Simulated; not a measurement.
## InSe: single-point calculation (part 1 of 2)

InSe (4 atoms in the cell), computed with DFT, HSE06, plane waves, PAW, no spin polarisation (unnamed code).

The structure derives from an entry of the Crystallography Open Database. The geometry comes from this level: r2scan-rvv10. Figures and captions count atoms from 1; the log counts them from 0 in places.

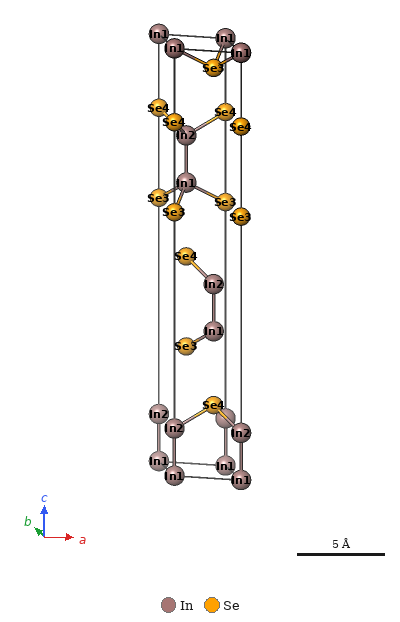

**Figure 1.** The structure (ball-and-stick view of the cell 3 times as large as that of the calculation, set on its symmetry axes, seen slightly off an axis; atoms are numbered from 1 in the order of the input).

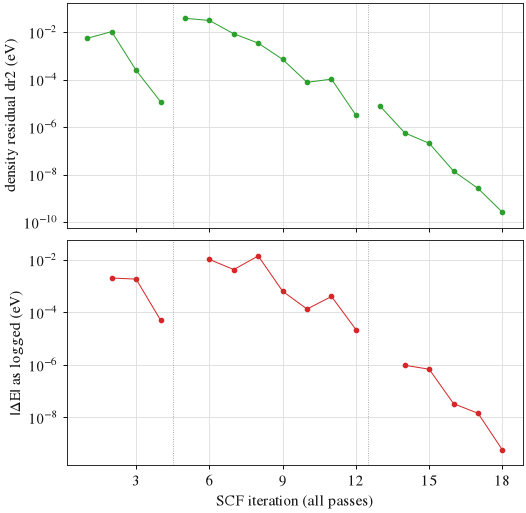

**Figure 2.** Convergence of the self-consistent field: density residual dr2 and size of the energy change against the SCF iteration. The run starts with a semilocal functional; after that each stretch between dotted lines is one SCF of the hybrid functional between two exact rebuilds of the exchange operator by the outer loop. Early passes are stopped at a loose threshold. The passes take 4, 8 and 6 iterations.

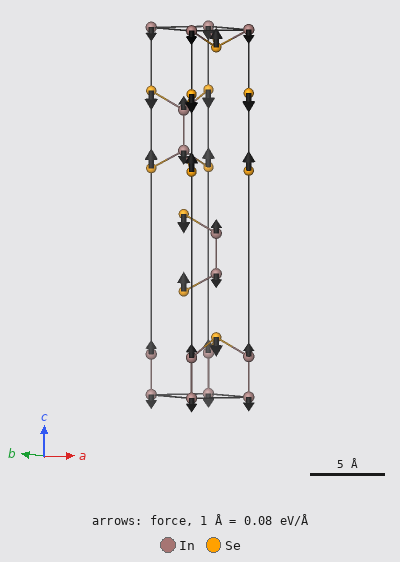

**Figure 3.** Forces on the atoms as black arrows (ball-and-stick view of the cell 3 times as large as that of the calculation, set on its symmetry axes, seen at an oblique angle). The largest act on Se3, Se4 (0.11 eV/Å); In1, In2 (0.08 eV/Å). Atoms are counted from 1 in the order of the input and aren't labelled in the picture. The geometry is not a stationary point of this energy.

The input and output of the run follow.

### Input
```yaml
crystal:
  lattice:
    - [2.0105578949, 1.1607961418, 8.4106659994]
    - [-2.0105578949, 1.1607961418, 8.4106659994]
    - [0.0, -2.3215922836, 8.4106659994]
  atoms:
    - { symbol: In, position: [0.0004771579, 0.0004771579, 0.0004771579] }
    - { symbol: In, position: [0.1108703957, 0.1108703957, 0.1108703957] }
    - { symbol: Se, position: [0.6169580853, 0.6169580853, 0.6169580853] }
    - { symbol: Se, position: [0.8276943611, 0.8276943611, 0.8276943611] }
kpoints:
  mp_grid: { grid: [4, 4, 4] }
  band_path:
    path:
      - [0.0, 0.0, 0.0]
      - [-0.5, -0.5, -0.5]
      - [-0.5, -0.1793653847, -0.8206346153]
      - [-0.1793653847, 0.1793653847, -0.5]
      - [0.0, 0.0, -0.5]
      - [0.0, 0.3396826923, -0.3396826923]
      - [-0.3396826923, 0.0, -0.6603173077]
      - [-0.5, 0.0, -0.5]
    npoints: 1
hamiltonian:
  xc: hse06
scf:
  occupations: { method: fixed }
  n_extra_bands: 5
output:
  forces: true
  stress: true
  eigenvalues: true
```

Launch command:
```bash
dft run input.yaml --threads 4 --pin off --max-ram 5529MiB --backend cpu --events-out ev --progress --plain --runs-dir out
```

### Output
```
Warning: output.stress: scf.convergence.dr2_threshold = 1e-7 eV (the SCF's general default) is looser than the 4e-10 eV advised for a printed stress (1e-10 eV for each atom of the cell: 4). What an SCF threshold leaves in a stress goes as its square root, and in the free energy as the threshold itself, and one threshold admits the most on a small cell: of the crystals measured, under no hybrid functional and no lock of the moments, on runs that ended without the residual-converged pass, on stresses that held no estimate of that error, the worst erred by over 100 MPa in a component at 1e-7 eV an atom and by under 5 at 1e-10. Set scf.convergence.dr2_threshold to 4e-10 eV or tighter. The threshold is an SCF's pass mark: one that does not reach it within its budget of iterations ends unconverged, or closes short of it on a stop that the run arms, and scf.convergence.dr2_threshold's page says what that costs each kind of run
Warning: output.stress: scf.exx.energy_threshold = 1e-6 eV is looser than the 4e-8 eV advised for a stress under a hybrid functional (1e-8 eV for each atom of the cell: 4). Every SCF of the exchange loop can meet its threshold on dr2 while the loop round them stops early: no threshold on dr2 bounds what that leaves in the stress. Set scf.exx.energy_threshold to 4e-8 eV or tighter. The threshold is the loop's pass mark: a loop that does not reach it within its budget of cycles ends unconverged, and scf.exx.energy_threshold's page has the law
basis.fft_grid_basis auto: the FFT boxes are laid along the combinations [[1, 0, -1], [0, 1, -1], [0, 0, 1]] of the cell's own vectors, 4.021, 4.021 and 8.725 Å long. The dense box has 27×27×60 points. Along the cell's own vectors, as sized, it would have 60×60×60, 4.94 times as many. Of the 6 symmetry operations that the crystal satisfies within crystal.symmetry.tolerance (time reversal apart; of a slab, those that keep its plane) the dense box along the cell's own vectors carries 6, and the one as laid loses 4 of those. basis.fft_grid_basis: typed keeps the cell's own vectors: state it where this run's energies or levels are differenced outside the engine with another run's, or held beside a run that keeps those vectors.
scf.n_extra_bands = 5 over 29 filled bands (N_el = 58.0): the run solves 34 bands
Engine: dft, aarch64-unknown-linux-gnu
Pseudopotentials: kind: paw
Pseudopotential: In, paw, valence charge 13, recommended cutoff 420 eV (normal), In.paw
Pseudopotential: Se, paw, valence charge 16, recommended cutoff 420 eV (normal), Se.paw
Functional definition: HSE06
  parameter a = 0.25
  parameter omega = 0.11/bohr
  exchange = pbe_x - a*pbe_x_sr(omega) + a*exact_x_sr(omega)
  correlation = pbe_c
davidson cushion auto → on  (no smearing: the cushion is to keep the highest requested band from converging to the state above it; pin scf.eigensolver.cushion to override)
Crystal: 4 atoms, lattice volume = 117.775 Å³
Basis set: ecut = 420 eV, 2309 PW (Γ), FFT grids on a1−a3, a2−a3, a3, exchange–correlation on 54×54×120 points (8 copies of the dense FFT grid, shifted against one another)
Bands: 34, of which v1, the nominal top of the filled ones, is band 29 counted from 1 (28 counted from 0)
Symmetry: 6 space group operations
Space group: R3m (ITA 160), of the structure as read, at distance tolerance 4.9e-5 Å
k-points: 13 of 64 (time reversal used)
Non-local potential: In, projectors of the file, l = 0: 2, l = 1: 2, l = 2: 2, l = 3: 2
Non-local potential: Se, projectors of the file, l = 0: 2, l = 1: 2, l = 2: 3, l = 3: 1
PAW form: soft (Blöchl's): semilocal exchange-correlation on the pseudo side does not see the compensation charge
PAW frozen core: In, regenerated for the run's functional, and the local potential with it (the file was generated under x = pbe(κ = 0.804, μ = 0.2195149727645171), c = pbe(β = 0.06672455060314922))
PAW frozen core: Se, regenerated for the run's functional, and the local potential with it (the file was generated under x = pbe(κ = 0.804, μ = 0.2195149727645171), c = pbe(β = 0.06672455060314922))
PAW one-centre angular grid: In, 590 points (default); XC on 64 Gauss nodes
PAW one-centre angular grid: Se, 590 points (default); XC on 64 Gauss nodes
Initial density: superposition of atomic densities (neutral atoms: chi_scale 0, normalization atom), corrected by the library's trained network
Initial wavefunctions: pseudopotential atomic-orbital guess
Functional: x = pbe(κ = 0.804, μ = 0.2195149727645171), c = pbe(β = 0.06672455060314922), warm-up for x = pbe(κ = 0.804, μ = 0.2195149727645171) + 0.25 (exact − pbe) at short range (hse, ω = 0.20786987370883472 Å⁻¹), c = pbe(β = 0.06672455060314922); HSE06 as pw.x's `hse` composes it (authors' and Libxc's form: `xc: wpbeh`)
SCF iter   1: F=—  HF=-22135.814421 eV  |F-HF|=—  |Δ(HF+E_count)|=         —  Δρ=1.38e-3  dr2=5.45e-3  ethr=1.77e-3  ⟨swp⟩=6.4  Hψ=1841  notcnv=0
preconditioner: auto → none  [insulator: Δε(μ)=0.392 eV  Ē_g=13.567 eV  n_scr=30 (ndim 8)  ℏωp=21.1 eV  f_vac=0.090]
SCF iter   2: F=—  HF=-22135.816446 eV  |F-HF|=—  |Δ(HF+E_count)|=   2.03e-3  Δρ=1.16e-3  dr2=1.04e-2  ethr=9.40e-6  ⟨swp⟩=5.2  Hψ=1559  notcnv=0  defer=2
iter 3 solved again at ethr=3.94e-7 eV; its pass at ethr=9.40e-6 eV (dr2=2.28e-4 eV) is discarded
SCF iter   3: F=—  HF=-22135.814599 eV  |F-HF|=—  |Δ(HF+E_count)|=   1.85e-3  Δρ=2.75e-4  dr2=2.45e-4  ethr=3.94e-7  ⟨swp⟩=3.2  Hψ=2247  notcnv=0
SCF iter   4: F=-22135.814687 eV  HF=-22135.814650 eV  |F-HF|=3.76e-5  |Δ(HF+E_count)|=   5.09e-5  Δρ=1.33e-4  dr2=1.18e-5  ethr=3.94e-7  ⟨swp⟩=3.6  Hψ=1102  notcnv=0
SCF 1 stopped early in 4 iterations: F = -22135.814687 eV  dr2 = 1.18e-5
  greatest PAW one-centre occupation: 1.000 electrons in one spin orbital (limit 2), on the Se atom at site 3 (counted from 0), in its partial waves of l = 2
Initial density: handed on by an earlier stage of this run
Initial wavefunctions: those handed on with the density
Functional: x = pbe(κ = 0.804, μ = 0.2195149727645171) + 0.25 (exact − pbe) at short range (hse, ω = 0.20786987370883472 Å⁻¹), c = pbe(β = 0.06672455060314922); HSE06 as pw.x's `hse` composes it (authors' and Libxc's form: `xc: wpbeh`)
Exchange kernel: α = 0.2500, screened, ω = 0.2079 Å⁻¹, Wigner–Seitz truncation, v(0) = 1036.3207 eV·Å³, q-mesh 4×4×4, nearest image of the exchange supercell L = 16.08 Å, pair-density grid 24×24×60, without the augmentation charges, whose exchange is taken in its separable form by FFT convolution over the k-point mesh (the finest that the files' search goes to), smooth part of the exact exchange by density-matrix convolution
Frozen-core exchange: fock
SCF iter   1: F=—  HF=-22146.873196 eV  |F-HF|=—  |Δ(HF+E_count)|=         —  Δρ=5.32e-3  dr2=3.79e-2  ethr=2.03e-7  ⟨swp⟩=8.7  Hψ=2653  notcnv=0
preconditioner: auto → none  [insulator: Δε(μ)=1.074 eV  Ē_g=15.505 eV  n_scr=30 (ndim 8)  ℏωp=21.1 eV  f_vac=0.089]
SCF iter   2: F=—  HF=-22146.862785 eV  |F-HF|=—  |Δ(HF+E_count)|=   1.04e-2  Δρ=2.85e-3  dr2=3.07e-2  ethr=2.03e-7  ⟨swp⟩=7.5  Hψ=2138  notcnv=0  defer=4
SCF iter   3: F=—  HF=-22146.858521 eV  |F-HF|=—  |Δ(HF+E_count)|=   4.26e-3  Δρ=1.39e-3  dr2=8.43e-3  ethr=2.03e-7  ⟨swp⟩=7.2  Hψ=2177  notcnv=0  defer=1
SCF iter   4: F=—  HF=-22146.872639 eV  |F-HF|=—  |Δ(HF+E_count)|=   1.41e-2  Δρ=1.42e-3  dr2=3.42e-3  ethr=2.03e-7  ⟨swp⟩=5.0  Hψ=1934  notcnv=0
SCF iter   5: F=—  HF=-22146.872003 eV  |F-HF|=—  |Δ(HF+E_count)|=   6.36e-4  Δρ=6.95e-4  dr2=7.05e-4  ethr=2.03e-7  ⟨swp⟩=4.4  Hψ=1482  notcnv=0
SCF iter   6: F=—  HF=-22146.871870 eV  |F-HF|=—  |Δ(HF+E_count)|=   1.34e-4  Δρ=1.57e-4  dr2=7.66e-5  ethr=2.03e-7  ⟨swp⟩=3.7  Hψ=1403  notcnv=0
SCF iter   7: F=—  HF=-22146.872274 eV  |F-HF|=—  |Δ(HF+E_count)|=   4.04e-4  Δρ=1.43e-4  dr2=1.04e-4  ethr=4.65e-8  ⟨swp⟩=5.0  Hψ=1514  notcnv=0
SCF iter   8: F=-22146.872250 eV  HF=-22146.872251 eV  |F-HF|=1.20e-6  |Δ(HF+E_count)|=   2.22e-5  Δρ=1.74e-5  dr2=3.18e-6  ethr=4.65e-8  ⟨swp⟩=4.0  Hψ=1208  notcnv=0
SCF 2 stopped early in 8 iterations: F = -22146.872250 eV  dr2 = 3.18e-6
  Residual-converged pass: ⟨swp⟩=4.0  Hψ=1517  notcnv=0  max |occ|·‖R‖ = 6.5e-6 eV (tolerance 6.7e-6 eV)  dr2=2.93e-6  dr2_onsite=2.34e-8  max |Δocc| = 0.0e0
hybrid outer 1: dexx = +1.720e-2 eV, tail = 1.04e-4 eV
Exchange kernel: α = 0.2500, screened, ω = 0.2079 Å⁻¹, Wigner–Seitz truncation, v(0) = 1036.3207 eV·Å³, q-mesh 4×4×4, nearest image of the exchange supercell L = 16.08 Å, pair-density grid 24×24×60, without the augmentation charges, whose exchange is taken in its separable form by FFT convolution over the k-point mesh (the finest that the files' search goes to), smooth part of the exact exchange by density-matrix convolution
Frozen-core exchange: fock
```

Run time: the HSE06 single point behind this (4 atoms in its input) took 75 s of wall time on 4 threads of Arm Neoverse V2, with a peak memory of 2 GiB. The host was shared with other jobs. The unnamed code was a development build.
